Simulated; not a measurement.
# HfBr4: a trial structure relaxed, part 2 of 3

Where does HfBr4 go from the start given, structure listed in a database for this formula (Pa-3, No. 205)?

DFT PBE, scalar-relativistic, plane waves, PAW.

## (3) Relaxing cell and atoms

Edit input.yaml of step 2 so:

```diff
@@ -53,4 +53,3 @@
 scf:
-  occupations: { method: gaussian, width: 0.1 }
-  lower_state_search: "off"
+  occupations: { method: gaussian, width: 0.02 }
 output:
@@ -59 +58,6 @@
   eigenvalues: true
+relax:
+  adjacent_minimum: "off"
+  f_tol: 0.01
+  max_steps: 80
+  cell: { stress_tol: 0.05 }
```

Run with:

```bash
> dft run input.yaml --threads 4 --pin off --max-ram 10240MiB --backend cpu --events-out ev --progress --plain --runs-dir out
```

What it wrote:

```text
Warning: RAYON_NUM_THREADS=4 ignored (pool sized by the plan → 4); use --threads N
Engine: dft, x86_64-unknown-linux-gnu
Pseudopotentials: kind: paw
Pseudopotential: Hf, paw, valence charge 26, recommended cutoff 420 eV (normal), Hf.paw
Pseudopotential: Br, paw, valence charge 7, recommended cutoff 420 eV (normal), Br.paw
Functional definition: PBE
  parameter kappa = 0.804
  parameter beta = 0.06672455060314922
  exchange = pbe_x(kappa = kappa, mu = beta*pi^2/3)
  correlation = pbe_c(beta = beta)
Crystal: 40 atoms, lattice volume = 1623.040 Å³
Basis set: ecut = 420 eV, 31559 PW (Γ), exchange–correlation on 160×160×160 points (8 copies of the dense FFT grid, shifted against one another)
Bands: 260, of which v1, the nominal top of the filled ones, is band 216 counted from 1 (215 counted from 0)
Symmetry: 24 space group operations
Space group: Pa-3 (ITA 205), of the structure as read, at distance tolerance 1.2e-4 Å
k-points: 4 of 8
Non-local potential: Hf, projectors of the file, l = 0: 3, l = 1: 2, l = 2: 2, l = 3: 3
Non-local potential: Br, projectors of the file, l = 0: 2, l = 1: 2, l = 2: 2
PAW form: soft (Blöchl's): semilocal exchange-correlation on the pseudo side does not see the compensation charge
PAW one-centre angular grid: Hf, 590 points (default); XC on 64 Gauss nodes
PAW one-centre angular grid: Br, 110 points (default); XC on 64 Gauss nodes
Initial density: superposition of atomic densities (neutral atoms: chi_scale 0, normalization atom), corrected by the library's trained network
Initial wavefunctions: pseudopotential atomic-orbital guess
Functional: x = pbe(κ = 0.804, μ = 0.2195149727645171), c = pbe(β = 0.06672455060314922)
SCF iter   1: F=—  HF=-214887.137783 eV  |F-HF|=—  |Δ(HF+E_count)|=         —  Δρ=1.12e-3  dr2=2.79e-2  ethr=1.77e-3  ⟨swp⟩=6.8  Hψ=4073  notcnv=0  defer=3
preconditioner: auto → Resta (q_TF=auto, 2.188 Å⁻¹)  ε∞=3.6  [insulator: Δε(μ)=4.234 eV  Ē_g=11.003 eV  σ=0.020 eV  W_gap=1.00  n_scr=256 (ndim 8)  ℏωp=17.7 eV  f_vac=0.159  D(μ)=0.00/eV (n_scr^D=0)  ε∞_Penn≈3.6]
SCF iter   2: F=—  HF=-214887.180790 eV  |F-HF|=—  |Δ(HF+E_count)|=   4.30e-2  Δρ=5.22e-4  dr2=4.35e-3  ethr=6.45e-6  ⟨swp⟩=3.0  Hψ=2669  notcnv=0  defer=112
SCF iter   3: F=—  HF=-214887.191195 eV  |F-HF|=—  |Δ(HF+E_count)|=   1.04e-2  Δρ=1.72e-4  dr2=6.69e-4  ethr=1.01e-6  ⟨swp⟩=2.0  Hψ=1536  notcnv=0  defer=112
SCF iter   4: F=—  HF=-214887.192659 eV  |F-HF|=—  |Δ(HF+E_count)|=   1.46e-3  Δρ=1.08e-4  dr2=2.53e-4  ethr=1.55e-7  ⟨swp⟩=2.5  Hψ=1746  notcnv=0  defer=112
SCF iter   5: F=—  HF=-214887.193355 eV  |F-HF|=—  |Δ(HF+E_count)|=   6.96e-4  Δρ=4.79e-5  dr2=7.94e-5  ethr=5.85e-8  ⟨swp⟩=2.0  Hψ=1536  notcnv=0  defer=112
SCF iter   6: F=—  HF=-214887.193163 eV  |F-HF|=—  |Δ(HF+E_count)|=   1.92e-4  Δρ=1.38e-5  dr2=7.22e-6  ethr=1.84e-8  ⟨swp⟩=2.0  Hψ=1312  notcnv=0  defer=112
SCF iter   7: F=—  HF=-214887.193177 eV  |F-HF|=—  |Δ(HF+E_count)|=   1.40e-5  Δρ=4.00e-6  dr2=4.23e-7  ethr=1.67e-9  ⟨swp⟩=2.0  Hψ=1486  notcnv=0  defer=112
SCF iter   8: F=-214887.193178 eV  HF=-214887.193178 eV  |F-HF|=4.25e-8  |Δ(HF+E_count)|=   5.54e-7  Δρ=1.02e-6  dr2=2.29e-8  ethr=2.31e-11  ⟨swp⟩=11.5  Hψ=4902  notcnv=0
SCF 1 converged in 8 iterations: F = -214887.193178 eV  dr2 = 2.29e-8
relax step   1: F+E_penalty+E_count = -214887.19317803 eV  Δ(F+E_penalty+E_count) = +0.000e0 eV  max|allowed force component| = 1.432e-1 eV/Å  Δτ_max = 0.0000 Å  P = +1.147 GPa  Ω = 1623.040 Å³  (8 SCF iters, dr2 threshold 1.00e-7 eV, accepted)
[... from here on, the SCF cycles and remarks between the steps are left out ...]
relax step   2: F+E_penalty+E_count = -214887.68326681 eV  Δ(F+E_penalty+E_count) = -4.901e-1 eV  max|allowed force component| = 1.000e-1 eV/Å  Δτ_max = 0.1643 Å  P = -0.155 GPa  Ω = 1830.567 Å³  energy of the carried Pulay correction = -1.967e-2 eV  (8 SCF iters, dr2 threshold 3.29e-6 eV, accepted)
relax step   3: F+E_penalty+E_count = -214887.79788154 eV  Δ(F+E_penalty+E_count) = -1.146e-1 eV  max|allowed force component| = 1.357e-2 eV/Å  Δτ_max = 0.0835 Å  P = +0.097 GPa  Ω = 1953.344 Å³  energy of the carried Pulay correction = -3.025e-2 eV  (8 SCF iters, dr2 threshold 6.26e-7 eV, accepted)
relax step   4: F+E_penalty+E_count = -214887.80818158 eV  Δ(F+E_penalty+E_count) = -1.030e-2 eV  max|allowed force component| = 1.976e-2 eV/Å  Δτ_max = 0.0337 Å  P = +0.079 GPa  Ω = 2011.455 Å³  energy of the carried Pulay correction = -3.500e-2 eV  (9 SCF iters, dr2 threshold 2.36e-8 eV, accepted)
relax step   5: F+E_penalty+E_count = -214887.81014388 eV  Δ(F+E_penalty+E_count) = -1.962e-3 eV  max|allowed force component| = 2.431e-3 eV/Å  Δτ_max = 0.0205 Å  P = +0.001 GPa  Ω = 2026.162 Å³  energy of the carried Pulay correction = -3.618e-2 eV  (8 SCF iters, dr2 threshold 2.44e-8 eV, accepted)
relax step   6: F+E_penalty+E_count = -214887.80947244 eV  Δ(F+E_penalty+E_count) = +6.714e-4 eV  max|allowed force component| = 1.206e-2 eV/Å  Δτ_max = 0.0197 Å  P = -0.011 GPa  Ω = 2033.837 Å³  energy of the carried Pulay correction = -3.680e-2 eV  (10 SCF iters, rejected (line search))
relax step   7: F+E_penalty+E_count = -214887.81009258 eV  Δ(F+E_penalty+E_count) = +5.130e-5 eV  max|allowed force component| = 3.032e-3 eV/Å  Δτ_max = 0.0096 Å  P = +0.000 GPa  Ω = 2031.558 Å³  energy of the carried Pulay correction = -3.661e-2 eV  (9 SCF iters, accepted)
relax step   8: F+E_penalty+E_count = -214887.81005959 eV  Δ(F+E_penalty+E_count) = +3.299e-5 eV  max|allowed force component| = 8.532e-4 eV/Å  Δτ_max = 0.0117 Å  P = -0.001 GPa  Ω = 2034.199 Å³  energy of the carried Pulay correction = -3.683e-2 eV  (9 SCF iters, accepted)
relax step   9: F+E_penalty+E_count = -214887.86202353 eV  Δ(F+E_penalty+E_count) = -5.196e-2 eV  max|allowed force component| = 1.818e-3 eV/Å  Δτ_max = 0.0000 Å  P = +0.028 GPa  Ω = 2034.199 Å³  stress off target by 2.76e-2 GPa  SCF on the basis re-selected at this cell (its energy is not comparable with the rows above)  (7 SCF iters)
basis re-selected at this cell: Δ(F+E_penalty+E_count) = -5.196e-2 eV, ΔP = +0.029 GPa vs the last step (what re-selecting the basis moved, of the pressure what is left beyond the Pulay correction that the steps carried, after the strain that the cell walked since its last selection, with what the two solves' SCF thresholds leave and, on support functions, any second-order correction that the steps lacked; it is no measure of the basis error at this ecutwfc). The dense FFT grid was sized anew with the basis: this SCF ran on 90×90×90 points, the steps before it on 80×80×80, so part of this shift can come from that change (see relax.cell in the input reference). This SCF's stress stands 2.76e-2 GPa from its target on what of the cell is left free (relax.cell.stress_tol is 5.00e-2 GPa) and its largest allowed force component is 1.82e-3 eV/Å (relax.f_tol is 1.00e-2 eV/Å): within both
SCF converged after 7 iterations
Free energy (F): -214887.862024 eV
Harris-Foulkes:  -214887.862024 eV  (|F-HF|=0.00e0)
Internal energy: -214887.862024 eV  (E = F + TS)
E sigma→0 (E₀):  -214887.862024 eV
Fermi energy:    1.225692 eV
--- Per-component energies (eV) ---
  E_band       = -5006.743961
  E_kinetic    = 7600.107315
  E_local      = -91120.104641  (includes V_loc(G=0)·N_el)
  E_nonlocal   = -7696.517940
  E_hartree    = 40293.772129
  E_xc         = -10832.621452
  E_vxc        = -5398.728808  (∫ρ·V_xc dr)
  E_paw        = -127311.321727  (= ΣΔE_a)
  E_vpaw       = 11020.955168  (= ΣTr[D̂ρ^β])
  E_aug_tail   = -0.000015  (compensation charges beyond the density's cutoff)
  E_ewald      = -25821.175692
  E_smearing   = -0.000000  (= −TS)
  E_closure    = 0.000000  (closes the sum)
  Σ components = -214887.862024   (vs F -214887.862024, Δ=0.00e0)
--- Forces (eV/Å), atoms counted from 1 ---
  atom   1  Hf     0.00084206     0.00084206     0.00084206
  atom   2  Hf    -0.00084206    -0.00084206    -0.00084206
  atom   3  Hf    -0.00084206    -0.00084206     0.00084206
  atom   4  Hf    -0.00084206     0.00084206    -0.00084206
  atom   5  Hf     0.00084206     0.00084206    -0.00084206
  atom   6  Hf     0.00084206    -0.00084206     0.00084206
  atom   7  Hf     0.00084206    -0.00084206    -0.00084206
  atom   8  Hf    -0.00084206     0.00084206     0.00084206
  atom   9  Br    -0.00132318     0.00149344     0.00181841
  atom  10  Br     0.00132318    -0.00149344    -0.00181841
  atom  11  Br     0.00132318    -0.00149344     0.00181841
  atom  12  Br     0.00132318     0.00149344    -0.00181841
  atom  13  Br     0.00181841    -0.00132318     0.00149344
  atom  14  Br    -0.00132318     0.00149344    -0.00181841
  atom  15  Br    -0.00132318    -0.00149344     0.00181841
  atom  16  Br    -0.00181841     0.00132318    -0.00149344
  atom  17  Br    -0.00132318    -0.00149344    -0.00181841
  atom  18  Br     0.00181841     0.00132318    -0.00149344
  atom  19  Br     0.00132318     0.00149344     0.00181841
  atom  20  Br    -0.00181841    -0.00132318     0.00149344
  atom  21  Br    -0.00181841     0.00132318     0.00149344
  atom  22  Br     0.00181841    -0.00132318    -0.00149344
  atom  23  Br    -0.00181841    -0.00132318    -0.00149344
  atom  24  Br     0.00181841     0.00132318     0.00149344
  atom  25  Br     0.00149344     0.00181841    -0.00132318
  atom  26  Br    -0.00149344    -0.00181841     0.00132318
  atom  27  Br     0.00149344    -0.00181841     0.00132318
  atom  28  Br    -0.00149344     0.00181841    -0.00132318
  atom  29  Br    -0.00149344    -0.00181841    -0.00132318
  atom  30  Br     0.00149344     0.00181841     0.00132318
  atom  31  Br    -0.00149344     0.00181841     0.00132318
  atom  32  Br     0.00149344    -0.00181841    -0.00132318
  atom  33  Br    -0.00146631    -0.00146631    -0.00146631
  atom  34  Br     0.00146631     0.00146631     0.00146631
  atom  35  Br     0.00146631     0.00146631    -0.00146631
  atom  36  Br     0.00146631    -0.00146631     0.00146631
  atom  37  Br    -0.00146631    -0.00146631     0.00146631
  atom  38  Br    -0.00146631     0.00146631    -0.00146631
  atom  39  Br    -0.00146631     0.00146631     0.00146631
  atom  40  Br     0.00146631    -0.00146631    -0.00146631
  max |Σ_I F_I| component: 2.17e-18 eV/Å
--- Stress (GPa, compression-positive) ---
        0.027578       0.000000      -0.000000
        0.000000       0.027578       0.000000
       -0.000000       0.000000       0.027578
  P = ⅓ Tr σ = 0.0276 GPa (0.276 kbar)
--- Band table (eV) ---
  k-point 0: bands = ["-61.8382", "-61.8382", "-61.8382", "-61.8382", "-61.8382", "-61.8382", "-61.8382", "-61.8382", "-30.5261", "-30.5261", "-30.5261", "-30.5260", "-30.5260", "-30.5260", "-30.5260", "-30.5260", "-30.5260", "-30.5260", "-30.5260", "-30.5260", "-30.5260", "-30.5260", "-30.5260", "-30.5260", "-30.5254", "-30.5254", "-30.5254", "-30.5254", "-30.5254", "-30.5254", "-30.5254", "-30.5254", "-13.8692", "-13.8231", "-13.8231", "-13.8231", "-13.8152", "-13.8152", "-13.8152", "-13.8051", "-13.5735", "-13.5735", "-13.5735", "-13.5636", "-13.5628", "-13.5628", "-13.5628", "-13.5554", "-13.5554", "-13.5554", "-13.5528", "-13.5528", "-13.5515", "-13.5515", "-13.5515", "-13.5360", "-13.5360", "-13.5350", "-13.5350", "-13.5350", "-13.5326", "-13.5326", "-13.5326", "-13.5311", "-11.7757", "-11.7757", "-11.7757", "-11.7757", "-11.7757", "-11.7757", "-11.7757", "-11.7757", "-11.7752", "-11.7752", "-11.7752", "-11.7752", "-11.7752", "-11.7752", "-11.7752", "-11.7752", "-11.7751", "-11.7751", "-11.7751", "-11.7751", "-11.7751", "-11.7751", "-11.7751", "-11.7751", "-11.7690", "-11.7690", "-11.7690", "-11.7690", "-11.7688", "-11.7688", "-11.7688", "-11.7687", "-11.7687", "-11.7687", "-11.7686", "-11.7686", "-11.7686", "-11.7686", "-11.7686", "-11.7683", "-11.7683", "-11.7683", "-11.7683", "-11.7683", "-11.7683", "-11.7683", "-11.7683", "-11.7683", "-11.7414", "-11.7394", "-11.7394", "-11.7394", "-11.7391", "-11.7391", "-11.7391", "-11.7387", "-3.3122", "-3.2799", "-3.2799", "-3.2799", "-3.2747", "-3.2747", "-3.2747", "-3.2670", "-2.5337", "-2.5337", "-2.5337", "-2.5076", "-2.5076", "-2.5076", "-2.4541", "-2.4541", "-2.4478", "-2.4478", "-2.4478", "-2.4162", "-2.4003", "-2.4003", "-2.4003", "-2.3981", "-2.3981", "-2.3940", "-2.3741", "-2.3741", "-2.3741", "-2.3638", "-2.3638", "-2.3638", "-2.2018", "-2.2018", "-2.2018", "-2.0532", "-2.0532", "-1.9912", "-1.9912", "-1.9912", "-1.9726", "-1.9726", "-1.9651", "-1.9651", "-1.9651", "-1.9596", "-1.9596", "-1.9596", "-1.8940", "-1.8462", "-1.8462", "-1.8462", "-1.7719", "-1.7719", "-1.7529", "-1.7529", "-1.7529", "-1.6911", "-1.6911", "-1.6911", "-1.5766", "-1.5686", "-1.5686", "-1.5686", "-1.5359", "-1.5359", "-1.5359", "-1.4766", "-1.4766", "-1.4766", "-1.4715", "-1.4715", "-1.1437", "-1.1011", "-1.1011", "-1.1011", "-1.0963", "-1.0963", "-1.0963", "-1.0545", "-1.0545", "-1.0545", "-1.0330", "-1.0103", "-1.0103", "-1.0103", "-0.9980", "-0.9980", "-0.9961", "-0.9961", "-0.9642", "-0.9642", "-0.9642", "-0.9390", "-0.9390", "-0.9390", "3.3904", "3.3904", "3.3904", "3.4470", "3.4470", "3.4470", "3.4674", "3.4674", "3.4674", "3.4784", "3.4784", "3.4802", "3.4802", "3.4802", "3.5155", "3.5155", "3.9836", "4.0027", "4.0027", "4.0252", "4.0252", "4.0252", "4.0527", "4.0527", "4.0527", "4.1775", "4.1775", "4.1775", "4.1864", "4.1864", "4.1864", "4.1930", "4.2193", "4.2193", "4.2193", "4.2509", "4.2509", "4.2571", "4.2664", "4.2664", "4.2664", "5.7706", "5.7706", "5.7706"]
[... 3 lines left out ...]
--- Relaxed structure (8 steps of the walk, 7 accepted, 1 SCFs on fresh bases) ---
  F+E_penalty+E_count = -214887.86202353 eV   max|allowed force component| = 1.818e-3 eV/Å   (the final SCF, on the basis selected at the relaxed cell)
  cell:  # Å, volume = 2034.1992 Å³
    - [12.67061875160108, 1.7590160158736753e-32, 1.6370404527291505e-33]
    - [1.8167939142052924e-32, 12.67061875160108, 0.0]
    - [-3.5629703971163856e-33, 0.0, 12.67061875160108]
  atoms:
    - { symbol: Hf, position: [0.13449542519498686, 0.13449542519498686, 0.13449542519498686] }
    - { symbol: Hf, position: [0.865504574805013, 0.865504574805013, 0.865504574805013] }
    - { symbol: Hf, position: [0.36550457480501314, 0.865504574805013, 0.6344954251949868] }
    - { symbol: Hf, position: [0.865504574805013, 0.6344954251949868, 0.36550457480501314] }
    - { symbol: Hf, position: [0.6344954251949868, 0.13449542519498686, 0.36550457480501314] }
    - { symbol: Hf, position: [0.13449542519498686, 0.36550457480501314, 0.6344954251949868] }
    - { symbol: Hf, position: [0.6344954251949868, 0.36550457480501314, 0.865504574805013] }
    - { symbol: Hf, position: [0.36550457480501314, 0.6344954251949868, 0.13449542519498686] }
    - { symbol: Br, position: [0.973191486764099, 0.5176192543023321, 0.25363506687472553] }
    - { symbol: Br, position: [0.02680851323590073, 0.48238074569766776, 0.7463649331252743] }
    - { symbol: Br, position: [0.5268085132359005, 0.48238074569766776, 0.7536350668747254] }
    - { symbol: Br, position: [0.02680851323590073, 0.01761925430233208, 0.24636493312527444] }
    - { symbol: Br, position: [0.25363506687472553, 0.9731914867640988, 0.5176192543023321] }
    - { symbol: Br, position: [0.4731914867640994, 0.5176192543023321, 0.24636493312527444] }
    - { symbol: Br, position: [0.9731914867640988, 0.982380745697668, 0.7536350668747254] }
    - { symbol: Br, position: [0.7463649331252743, 0.02680851323590073, 0.48238074569766776] }
    - { symbol: Br, position: [0.4731914867640994, 0.982380745697668, 0.7463649331252743] }
    - { symbol: Br, position: [0.7536350668747254, 0.5268085132359005, 0.48238074569766776] }
    - { symbol: Br, position: [0.5268085132359005, 0.01761925430233208, 0.25363506687472553] }
    - { symbol: Br, position: [0.24636493312527444, 0.4731914867640994, 0.5176192543023321] }
    - { symbol: Br, position: [0.24636493312527444, 0.02680851323590073, 0.01761925430233208] }
    - { symbol: Br, position: [0.7536350668747254, 0.9731914867640988, 0.9823807456976676] }
    - { symbol: Br, position: [0.7463649331252743, 0.4731914867640994, 0.982380745697668] }
    - { symbol: Br, position: [0.25363506687472553, 0.5268085132359005, 0.017619254302332084] }
    - { symbol: Br, position: [0.5176192543023321, 0.25363506687472553, 0.9731914867640988] }
    - { symbol: Br, position: [0.48238074569766776, 0.7463649331252743, 0.02680851323590073] }
    - { symbol: Br, position: [0.01761925430233208, 0.24636493312527444, 0.02680851323590073] }
    - { symbol: Br, position: [0.982380745697668, 0.7536350668747254, 0.9731914867640988] }
    - { symbol: Br, position: [0.982380745697668, 0.7463649331252743, 0.4731914867640994] }
    - { symbol: Br, position: [0.01761925430233208, 0.25363506687472553, 0.5268085132359005] }
    - { symbol: Br, position: [0.48238074569766776, 0.7536350668747254, 0.5268085132359005] }
    - { symbol: Br, position: [0.5176192543023321, 0.24636493312527444, 0.4731914867640994] }
    - { symbol: Br, position: [0.24666604818630714, 0.24666604818630714, 0.24666604818630714] }
    - { symbol: Br, position: [0.7533339518136929, 0.7533339518136929, 0.7533339518136929] }
    - { symbol: Br, position: [0.2533339518136928, 0.7533339518136929, 0.7466660481863069] }
    - { symbol: Br, position: [0.7533339518136929, 0.7466660481863069, 0.2533339518136928] }
    - { symbol: Br, position: [0.7466660481863069, 0.24666604818630714, 0.2533339518136928] }
    - { symbol: Br, position: [0.24666604818630714, 0.2533339518136928, 0.7466660481863069] }
    - { symbol: Br, position: [0.7466660481863069, 0.2533339518136928, 0.7533339518136929] }
    - { symbol: Br, position: [0.2533339518136928, 0.7466660481863069, 0.24666604818630714] }
```

It took 4.5 min on 4 threads of Intel Xeon Platinum 8488C (Sapphire Rapids), shared host; peak memory 8.4 GiB.

The steps of the relaxation:

```
step  E - E(step 1) (eV/cell)  largest force component (eV/Å)  pressure (GPa)  volume (Å³)
   1                   0.0000                          0.1432            1.15      1623.04
   2                  -0.4901                          0.1000           -0.15      1830.57
   3                  -0.6047                          0.0136            0.10      1953.34
   4                  -0.6150                          0.0198            0.08      2011.46
   5                  -0.6170                          0.0024            0.00      2026.16
   6                  -0.6163                          0.0121           -0.01      2033.84
   7                  -0.6169                          0.0030            0.00      2031.56
   8                  -0.6169                          0.0009            0.00      2034.20
   9                  -0.6688                          0.0018            0.03      2034.20
```

Step 1 is the start. Step 9 repeats the geometry before it on a plane-wave basis chosen anew for that cell, so its energy need not be comparable with the rows above. Step 6 was tried and not accepted.

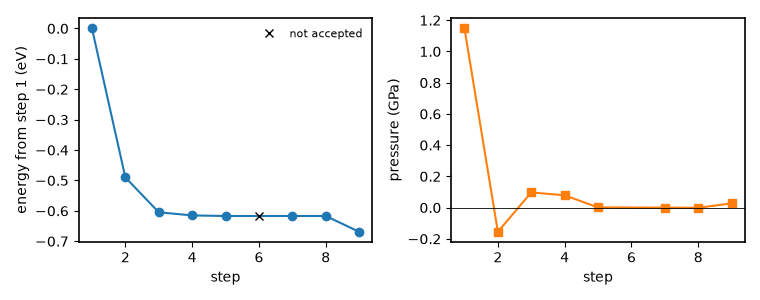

Energy and pressure along the relaxation.

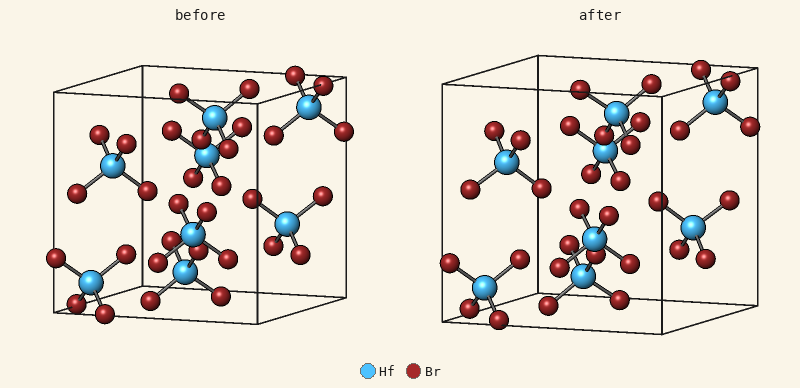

The structure before (left) and after (right) the relaxation, drawn at the same scale.

|  | before | after | change |
| --- | --- | --- | --- |
| a (Å) | 11.752 | 12.671 | +7.8 % |
| b (Å) | 11.752 | 12.671 | +7.8 % |
| c (Å) | 11.752 | 12.671 | +7.8 % |
| volume (Å³/atom) | 40.58 | 50.85 | +25.3 % |
| shortest distance (Å) | 2.444 | 2.462 | +0.7 % |
| space group (0.01 Å) | Pa-3 | Pa-3 | same |

The end holds layers, chains or molecules that no bond joins, and this functional has no dispersion term, so the space between them comes out too large.

Forces and stress were held to the start's 24 operations: a distortion of lower symmetry was not tested.

(Continued in part 3 of 3.)
